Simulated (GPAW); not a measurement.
# Local fields in the dielectric function of BeS (F-43m), part 2 of 2

Aim: the dielectric function of BeS (F-43m), with and without local fields.

GPAW 26.7.0; LDA and many-body steps on it, plane waves.

So far. Step 4 (ALDA response): The static value is 5.29. Step 5 (RPA response, local-field cutoff (10×10×10 mesh, 37 …): The static value is 5.03.

The database entry behind the starting cell differs from later determinations by our own check (0.1 to 0.3 % short, probably kX units), so it need not match the best structure at ambient conditions.

### Step 6. RPA response, fewer bands (10×10×10 mesh, 6 bands, screening to 50 eV, broadening 0.2 eV)

Level of this step: linear response, RPA, on LDA, plane waves, PAW (GPAW).

run.py reads:

```python
import json
import numpy as np
from gpaw.mpi import world
from gpaw.response.df import DielectricFunction

df = DielectricFunction('full.gpw',
    ecut=50,
    nbands=6,
    eta=0.2,
    frequencies={'type': 'nonlinear', 'domega0': 0.05, 'omega2': 10.0},
    intraband=False,
    txt='df.txt')
res = {'optical': {}, 'eels': []}
for d in 'x':
    y0, y = df.get_dielectric_function(direction=d, xc='RPA', filename=None)
    res['optical'][d] = [y0.real, y0.imag, y.real, y.imag]
res['w'] = df.get_frequencies()
for q_c in []:
    res['eels'].append(df.get_eels_spectrum(q_c=q_c, xc='RPA', filename=None))

if world.rank == 0:
    with open('result.json', 'w') as f:
        json.dump(res, f, default=lambda x: x.tolist())
```

Launch:

```sh
$ mpirun -n 4 gpaw python run.py
```

Numbers of over 12 decimals in the logs are rounded to 6 here.

The log of the run:

```text
Using integrator: PointIntegrator
NonLinearFrequencyDescriptor(from 0.000 to 22.515 eV, 234 points)
Nonperiodic BCs:  [False False False]
Using integrator: PointIntegrator
NonLinearFrequencyDescriptor(from 0.000 to 22.515 eV, 234 points)
Nonperiodic BCs:  [False False False]

Calculating chi0 body with:
    Ground state adapter containing:
    Number of spins: 1
    Number of kpoints: 1000
    Number of irreducible kpoints: 47
    Number of completely occupied states: 4
    Number of partially occupied states: 4
    Occupied states memory: 0.48828125 M / cpu

[...]
Ground state adapter containing:
    Number of spins: 1
    Number of kpoints: 1000
    Number of irreducible kpoints: 47
    Number of completely occupied states: 4
    Number of partially occupied states: 4
    Occupied states memory: 0.48828125 M / cpu

    Linear response parametrization:
    Number of frequency points: 234
    Planewave cutoff: 50.0
    Number of bands: 6
    Number of planewaves: 15
    Broadening (eta): 0.2
Integrating chi0 head and wings.

Symmetries of q_c:
    Direct symmetries (Uq -> q): 24
    Indirect symmetries (TUq -> q): 24
In total 48 allowed symmetries.

  [... matrices ...]
47 groups of equivalent kpoints. 95.3% reduction.

Integral kind: spectral function wings
```

It took 2.4 s on 4 MPI ranks of Arm Neoverse V2, shared host; peak memory 0.74 GiB; 9.1 s of CPU time.

This step gave:

```yaml
eps_at_zero_frequency: 4.439
the_same_without_local_fields: 4.823
```

### Step 7. RPA response, scissors (10×10×10 mesh, 37 bands, screening to 50 eV, broadening 0.2 eV)

Edit run.py of step 6 so:

```diff
@@ -7,3 +7,3 @@
     ecut=50,
-    nbands=6,
+    nbands=37,
     eta=0.2,
@@ -11,2 +11,3 @@
     intraband=False,
+    eshift=0.5,
     txt='df.txt')
```

Launch:

```sh
$ mpirun -n 4 gpaw python run.py
```

The log of the run:

```text
Using integrator: PointIntegrator
NonLinearFrequencyDescriptor(from 0.000 to 71.529 eV, 362 points)
Nonperiodic BCs:  [False False False]
Using integrator: PointIntegrator
NonLinearFrequencyDescriptor(from 0.000 to 71.529 eV, 362 points)
Nonperiodic BCs:  [False False False]

Calculating chi0 body with:
    Ground state adapter containing:
    Number of spins: 1
    Number of kpoints: 1000
    Number of irreducible kpoints: 47
    Number of completely occupied states: 4
    Number of partially occupied states: 4
    Occupied states memory: 0.48828125 M / cpu

[...]
Ground state adapter containing:
    Number of spins: 1
    Number of kpoints: 1000
    Number of irreducible kpoints: 47
    Number of completely occupied states: 4
    Number of partially occupied states: 4
    Occupied states memory: 0.48828125 M / cpu

    Linear response parametrization:
    Number of frequency points: 362
    Planewave cutoff: 50.0
    Number of bands: 37
    Number of planewaves: 15
    Broadening (eta): 0.2
Integrating chi0 head and wings.

Symmetries of q_c:
    Direct symmetries (Uq -> q): 24
    Indirect symmetries (TUq -> q): 24
In total 48 allowed symmetries.

  [... matrices ...]
47 groups of equivalent kpoints. 95.3% reduction.

Integral kind: spectral function wings
```

Run time: 2.8 s. Hardware: 4 MPI ranks; peak memory 0.74 GiB.

Numbers from this step:

- ε at zero frequency: 4.892
- the same without local fields: 5.545

The static value is 4.89.

The ε₂ has structure finer than the step of the table below, so its rows give means over 2.5 eV, whole bins alone (the curve runs from 0 to 39.8 eV). Peaks (eV: height): xx, no local fields 7.20: 18.4; xx, local fields 7.20: 14.1.

RPA, broadening 0.2 eV. Table of ε₂ by photon energy; means over each step:

| photon energy (eV) | xx, no local fields | xx, local fields |
| --- | --- | --- |
| 2.5 | 0.104 | 0.0839 |
| 5.0 | 1.44 | 1.13 |
| 7.5 | 13.3 | 10.4 |
| 10.0 | 4.73 | 4.61 |
| 12.5 | 1.82 | 1.95 |
| 15.0 | 0.945 | 1.17 |
| 17.5 | 0.523 | 0.671 |
| 20.0 | 0.331 | 0.479 |
| 22.5 | 0.153 | 0.331 |
| 25.0 | 0.0830 | 0.180 |
| 27.5 | 0.0552 | 0.137 |
| 30.0 | 0.0385 | 0.107 |
| 32.5 | 0.0377 | 0.0770 |
| 35.0 | 0.0274 | 0.0547 |
| 37.5 | 0.0223 | 0.0358 |

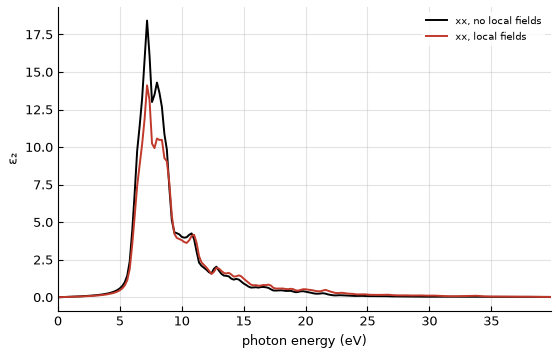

ε₂, plotted against photon energy.

### Step 8. RPA response, unknown integration mode (10×10×10 mesh, 37 bands, screening to 30 eV, broadening 0.2 eV)

Edit run.py of step 7 so:

```diff
@@ -6,3 +6,3 @@
 df = DielectricFunction('full.gpw',
-    ecut=50,
+    ecut=30,
     nbands=37,
@@ -11,3 +11,3 @@
     intraband=False,
-    eshift=0.5,
+    integrationmode='gaussian',
     txt='df.txt')
```

Launch:

```sh
$ mpirun -n 4 gpaw python run.py
```

The log of the run:

```text

--- the script ended with ---
ValueError: Integration mode "gaussian" not implemented.
```

Wall time 12 s (4 MPI ranks); peak memory 0.55 GiB.

The run stopped with an error after 12 s.

The program's words: ValueError: Integration mode "gaussian" not implemented.

The fault put into this input: unknown integration mode.

### Step 9. The runs together

Times are wall times on 4 MPI ranks of Arm Neoverse V2, shared host, good to a factor of about two.

| run | ε(0) | without local fields | time |
| --- | --- | --- | --- |
| RPA response | 5.13 | 5.85 | 7 s |
| ALDA response | 5.29 | 5.85 | 3.4 s |
| RPA response, local-field cutoff (10×10×10 mesh, 37 bands, screening to 100 eV, broadening 0.2 eV) | 5.03 | 5.85 | 4 s |
| RPA response, fewer bands (10×10×10 mesh, 6 bands, screening to 50 eV, broadening 0.2 eV) | 4.44 | 4.82 | 2.4 s |
| RPA response, scissors (10×10×10 mesh, 37 bands, screening to 50 eV, broadening 0.2 eV) | 4.89 | 5.55 | 2.8 s |

### Step 10. Outcome

| Item | Value |
| --- | --- |
| RPA response | ε(0) 5.13 |
| ALDA response | ε(0) 5.29 |
| RPA response, local-field cutoff (10×10×10 mesh, 37 bands, screening to 100 eV, broadening 0.2 eV) | ε(0) 5.03 |
| RPA response, fewer bands (10×10×10 mesh, 6 bands, screening to 50 eV, broadening 0.2 eV) | ε(0) 4.44 |
| RPA response, scissors (10×10×10 mesh, 37 bands, screening to 50 eV, broadening 0.2 eV) | ε(0) 4.89 |

**Reading.** In the optical limit the electronic ε(0) is 5.13, against 5.85 without local fields. ALDA response: ε(0) = 5.29. RPA response, local-field cutoff (10×10×10 mesh, 37 bands, screening to 100 eV, broadening 0.2 eV): ε(0) = 5.03. RPA response, fewer bands (10×10×10 mesh, 6 bands, screening to 50 eV, broadening 0.2 eV): ε(0) = 4.44. RPA response, scissors (10×10×10 mesh, 37 bands, screening to 50 eV, broadening 0.2 eV): ε(0) = 4.89. ε(0) converges slowly with a Γ-centred mesh, and this one is not shown settled. Unless a shift is named, the levels are those of the density functional, and only a kernel with a long-range part can bind an exciton.

[Paths, hosts, dates, memory and timing lines, banners, echoed tables and standing remarks are left out of the program output.]

[Logs are printed without paths, hosts, clocks, repeated set-up lines and the standing remarks that a program may print on its own settings, such as how far it seeks lower states.]

[Runs of the session that timed out or met a known fault of the program may be left out.]

[Hosts, paths, dates, database ids (printed as entryN), source tags and the programs' standing remarks are cut or masked in the printed files.]
